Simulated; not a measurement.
# MoS2 (P6_3/mmc): ε∞ along the axis against volume, fitted and tested on a withheld row

The database entry behind the starting cell differs from later determinations by our own check (about 0.3 % long), so it need not match the best structure at ambient conditions.

System: MoS2 (P6_3/mmc), 4 S and 2 Mo in the cell. From the study “Phonons of MoS2 (P6_3/mmc) against volume”.

Method: DFT PBE+D3(BJ), scalar-relativistic, plane waves, PAW; PAW set soft_1. Settings shared by all rows: cutoff 420 eV, 12×12×4 k-mesh. Only the zone centre was solved, so an instability at another wavevector cannot show here.

Each row is one cell with its response, relaxed at fixed volume as far as symmetry leaves anything free; energies are extrapolated to zero smearing, and E0 is that at rest; the axis is the Cartesian z axis of the cell; shape and atoms are relaxed in each cell where symmetry leaves them free.

Computed values, one withheld:

```csv
volume (Å³/atom),ε∞ along the axis
15.577,10.409
15.923,?
16.269,8.963
16.616,8.317
16.962,7.715
17.135,7.429
17.308,7.152
17.654,6.631
18,6.148
18.346,5.704
```

**Question.** Fit the rows given and predict the ε∞ along the axis at volume = 15.923 Å³/atom.

**Law.** No simple law fixes how ε∞ follows the volume; over a few percent its logarithm is smooth, so a cubic in u = ln(V/17.135) is fitted. In symbols, ln ε∞ = c0 + c1 u + c2 u² + c3 u³.

**Fit.** Least squares on 9 rows gives c0 = 2.00519, c1 = -3.73641, c2 = -1.99365 and c3 = 0.74836.

```csv
volume (Å³/atom),ln ε∞,computed,fit,computed − fit
15.577,2.3427,10.409,10.4083,0.0007
16.269,2.1931,8.963,8.9665,-0.0035
16.616,2.1183,8.317,8.3162,0.0008
16.962,2.0432,7.715,7.7129,0.0021
17.135,2.0054,7.429,7.4275,0.0015
17.308,1.9674,7.152,7.1524,-0.0004
17.654,1.8918,6.631,6.6322,-0.0012
18,1.8161,6.148,6.1499,-0.0019
18.346,1.7412,5.704,5.7029,0.0011
```

At u = 0 the slope d ln ε∞ / d ln V is -3.74, so ε∞ falls as the cell expands.

**Prediction.** At volume = 15.923 Å³/atom, the fit gives ln ε∞ = 2.2683, so the law predicts 9.6626. The computed value is 9.658, 0.0046 below the prediction (under 0.1 % of it). The row lies between fitted rows, so this is an interpolation.

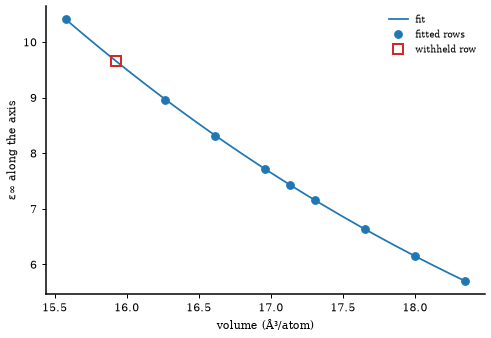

The rows, the fitted law and the withheld row.

Measured cost of this study's runs, whether or not they are used above (PBE+D3(BJ), MoS2, 6 atoms, k-mesh 12×12×4, cutoff 420 eV), all on 4 threads of Arm Neoverse V1, shared host:

| run | runs | wall time |
| --- | --- | --- |
| cell relaxation | 11 | 13 to 26 s each |
| DFPT phonons and Raman tensors | 1 | 11 min |
| DFPT phonons | 9 | 2.6 to 3 min each |

[Logs are printed without paths, hosts, clocks, repeated set-up lines and the standing remarks that a program may print on its own settings, such as how far it seeks lower states.]

[Hosts, paths, dates, database ids (printed as entryN), source tags and the programs' standing remarks are cut or masked in the printed files.]
